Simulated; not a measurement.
## Run report: NiHg, single-point calculation

NiHg (2 atoms in the cell), computed with DFT PBE, scalar-relativistic, plane waves, PAW, no spin polarisation.

The structure derives from an entry of the Crystallography Open Database. It belongs to a series of runs on one base structure; here: as before, with the keys of group disp set back to the reference's. Figures and captions count atoms from 1; the log counts them from 0 in places.

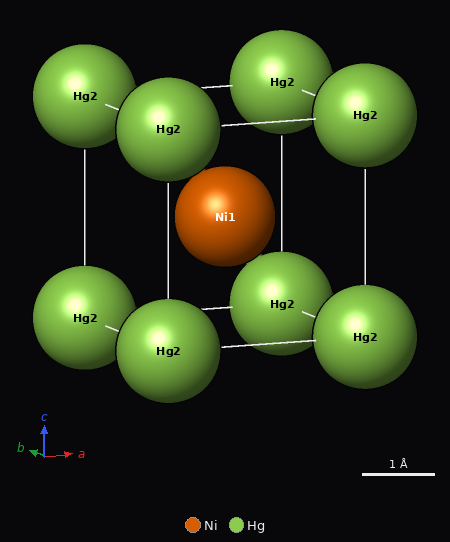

**Figure 1.** The structure (spheres-only view of the cell of the calculation, seen slightly off an axis; atoms are numbered from 1 in the order of the input).

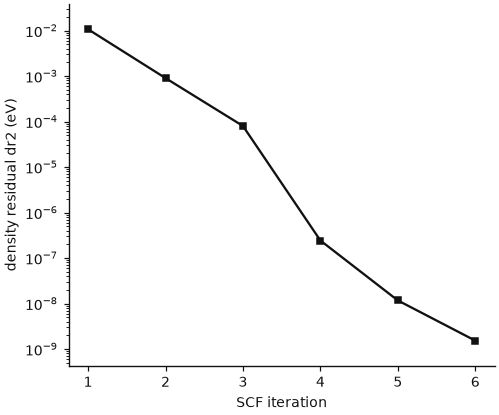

**Figure 2.** Convergence of the self-consistent field: density residual dr2 against the SCF iteration. The residual falls at every step.

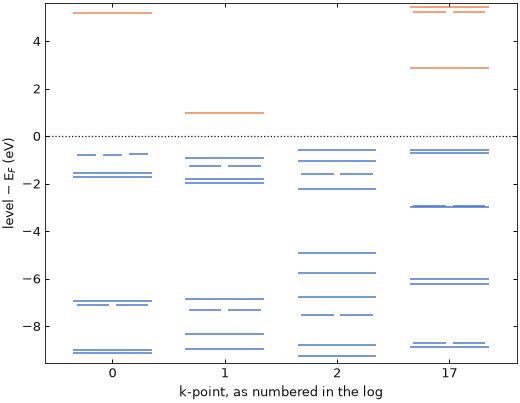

**Figure 3.** Kohn–Sham levels near the Fermi level (dotted) at the few k-points that the log prints; levels within 0.02 eV of each other stand side by side. The system is metallic on the full mesh.

These pictures come from the run below.

The input
```yaml
crystal:
  lattice:
    - [2.985, 0.0, 0.0]
    - [0.0, 2.985, 0.0]
    - [0.0, 0.0, 3.14]
  atoms:
    - { symbol: Ni, position: [0.5, 0.5, 0.5] }
    - { symbol: Hg, position: [0.0, 0.0, 0.0] }
basis:
  ecutwfc: 420
kpoints:
  mp_grid: { grid: [4, 4, 4] }
hamiltonian:
  xc: pbe
scf:
  occupations: { method: gaussian, width: 0.1 }
  max_iter: 76
output:
  forces: true
  stress: true
  eigenvalues: true
```

Run as:
```bash
dft run input.yaml --threads 1 --pin off --max-ram 1331MiB --backend cpu --events-out ev --progress --plain --runs-dir out
```

Log
```
Engine: dft, x86_64-unknown-linux-gnu
Pseudopotentials: kind: paw
Pseudopotential: Ni, paw, valence charge 18, recommended cutoff 420 eV (normal), Ni.paw
Pseudopotential: Hg, paw, valence charge 20, recommended cutoff 420 eV (normal), Hg.paw
Functional definition: PBE
  parameter kappa = 0.804
  parameter beta = 0.06672455060314922
  exchange = pbe_x(kappa = kappa, mu = beta*pi^2/3)
  correlation = pbe_c(beta = beta)
Crystal: 2 atoms, lattice volume = 27.978 Å³
Basis set: ecut = 420 eV, 535 PW (Γ), exchange–correlation on 40×40×48 points (8 copies of the dense FFT grid, shifted against one another)
Bands: 23, of which v1, the nominal top of the filled ones, is band 19 counted from 1 (18 counted from 0)
Symmetry: 16 space group operations
Space group: P4/mmm (ITA 123), of the structure as read, at distance tolerance 3.0e-5 Å
k-points: 18 of 64
Non-local potential: Ni, projectors of the file, l = 0: 3, l = 1: 2, l = 2: 3, l = 3: 1
Non-local potential: Hg, projectors of the file, l = 0: 3, l = 1: 2, l = 2: 2, l = 3: 1
PAW form: soft (Blöchl's): semilocal exchange-correlation on the pseudo side does not see the compensation charge
PAW one-centre angular grid: Ni, 590 points (default); XC on 64 Gauss nodes
PAW one-centre angular grid: Hg, 590 points (default); XC on 64 Gauss nodes
Initial density: superposition of atomic densities (neutral atoms: chi_scale 0, normalization atom), corrected by the library's trained network
Initial wavefunctions: pseudopotential atomic-orbital guess
Functional: x = pbe(κ = 0.804, μ = 0.2195149727645171), c = pbe(β = 0.06672455060314922)
SCF iter   1: F=—  HF=-19652.674305 eV  |F-HF|=—  |Δ(HF+E_count)|=         —  Δρ=1.06e-2  dr2=1.07e-2  ethr=1.77e-3  ⟨swp⟩=5.0  Hψ=1547  notcnv=0
preconditioner: auto → none  [insulator: Δε(μ)=0.303 eV  Ē_g=11.450 eV  σ=0.100 eV  W_gap=0.82  n_scr=6 (ndim 8)  ℏωp=32.9 eV  f_vac=0.000  D(μ)=0.75/eV (n_scr^D=6)  ε∞_Penn≈9.3]
SCF iter   2: F=—  HF=-19652.673215 eV  |F-HF|=—  |Δ(HF+E_count)|=   1.09e-3  Δρ=4.49e-3  dr2=9.04e-4  ethr=2.83e-5  ⟨swp⟩=1.7  Hψ=667  notcnv=0
SCF iter   3: F=—  HF=-19652.673061 eV  |F-HF|=—  |Δ(HF+E_count)|=   1.54e-4  Δρ=8.56e-4  dr2=8.00e-5  ethr=2.38e-6  ⟨swp⟩=1.6  Hψ=448  notcnv=0
SCF iter   4: F=—  HF=-19652.672977 eV  |F-HF|=—  |Δ(HF+E_count)|=   8.39e-5  Δρ=3.33e-5  dr2=2.43e-7  ethr=2.11e-7  ⟨swp⟩=2.2  Hψ=623  notcnv=0
iter 5 did not close the SCF: its close was put off for the readings that it lacked (scf_convergence_deferred on its scf_iter line)
SCF iter   5: F=-19652.672977 eV  HF=-19652.672977 eV  |F-HF|=1.19e-8  |Δ(HF+E_count)|=   3.28e-9  Δρ=8.94e-6  dr2=1.17e-8  ethr=6.40e-10  ⟨swp⟩=2.0  Hψ=714  notcnv=0
SCF iter   6: F=-19652.672977 eV  HF=-19652.672977 eV  |F-HF|=4.15e-10  |Δ(HF+E_count)|=   1.46e-9  Δρ=3.14e-6  dr2=1.53e-9  ethr=3.07e-11  ⟨swp⟩=3.1  Hψ=1495  notcnv=0
SCF 1 converged in 6 iterations: F = -19652.672977 eV  dr2 = 1.53e-9
  greatest PAW one-centre occupation: 1.001 electrons in one spin orbital (limit 2), on the Ni atom at site 0 (counted from 0), in its partial waves of l = 1
SCF converged after 6 iterations
Free energy (F): -19652.672977 eV
Harris-Foulkes:  -19652.672977 eV  (|F-HF|=4.15e-10)
Internal energy: -19652.669162 eV  (E = F + TS)
E sigma→0 (E₀):  -19652.671069 eV
Entropy (-TS):   -0.003816 eV (-1.908 meV/atom)
Fermi energy:    20.783503 eV
--- Per-component energies (eV) ---
  E_band       = -517.136911
  E_kinetic    = 892.327475
  E_local      = -5491.409012  (includes V_loc(G=0)·N_el)
  E_nonlocal   = 715.337534
  E_hartree    = 2359.945065
  E_xc         = -307.057705
  E_vxc        = -374.294621  (∫ρ·V_xc dr)
  E_paw        = -11580.849588  (= ΣΔE_a)
  E_vpaw       = -978.986267  (= ΣTr[D̂ρ^β])
  E_aug_tail   = 0.001354  (compensation charges beyond the density's cutoff)
  E_ewald      = -6240.964284
  E_smearing   = -0.003816  (= −TS)
  E_closure    = 0.000000  (closes the sum)
  Σ components = -19652.672977   (vs F -19652.672977, Δ=0.00e0)
--- Forces (eV/Å), atoms counted from 1 ---
  atom   1  Ni     0.00000000    -0.00000000    -0.00000000
  atom   2  Hg    -0.00000000     0.00000000     0.00000000
  max |Σ_I F_I| component: 9.29e-29 eV/Å
--- Stress (GPa, compression-positive) ---
       18.684680      -0.000000      -0.000000
       -0.000000      18.684680      -0.000000
       -0.000000      -0.000000      14.057330
  P = ⅓ Tr σ = 17.1422 GPa (171.422 kbar)
--- Band table (eV; the first three rows and the last of 18) ---
  k-point 0: bands = ["-94.8539", "-81.9229", "-43.2876", "-43.2746", "-43.2746", "-42.3624", "-42.3417", "-42.3417", "9.7623", "11.6427", "11.7641", "13.6587", "13.6587", "13.8366", "19.0813", "19.2160", "19.9979", "19.9979", "20.0145", "25.9505", "27.6103", "27.6103", "32.4704"]
  k-point 1: bands = ["-94.8535", "-81.9227", "-43.2982", "-43.2715", "-43.2715", "-42.3694", "-42.3438", "-42.3438", "10.6862", "11.8075", "12.4362", "13.4544", "13.4544", "13.9217", "18.8186", "18.9905", "19.5348", "19.5348", "19.8829", "21.7473", "29.6487", "29.6487", "34.3017"]
  k-point 2: bands = ["-94.8532", "-81.9225", "-43.3090", "-43.2684", "-43.2684", "-42.3764", "-42.3459", "-42.3459", "11.5330", "11.9852", "13.2567", "13.2567", "14.0104", "15.0243", "15.8521", "18.5412", "19.1769", "19.1769", "19.7478", "20.2030", "33.5680", "33.5680", "33.9620"]
  k-point 17: bands = ["-94.8504", "-81.9209", "-43.3160", "-43.3160", "-43.3003", "-42.3739", "-42.3593", "-42.3593", "11.8966", "12.0708", "12.0708", "14.5410", "14.7707", "17.7965", "17.8425", "17.8425", "20.0823", "20.2187", "23.6564", "26.0273", "26.0273", "26.2153", "26.4457"]
```

Results in brief

```csv
quantity,value
outcome,converged
space group (tolerance 0.01 Å),P4/mmm (123)
electrons treated,38
free energy,−19652.6730 eV
Fermi energy,20.784 eV
gap on the k-point mesh,none (metallic)
pressure,17.14 GPa
largest force (length of the vector),under 0.001 eV/Å
hardware,"1 thread of an x86-64 CPU, shared host"
wall time,2.6 s
peak memory,0.3 GiB
```

Notes

The k-point mesh is coarse (a preliminary or cheap run), so energies and forces are approximate. The run has no spin polarisation, so a magnetic state may lie lower. Spin–orbit coupling is left out, which matters for Hg.
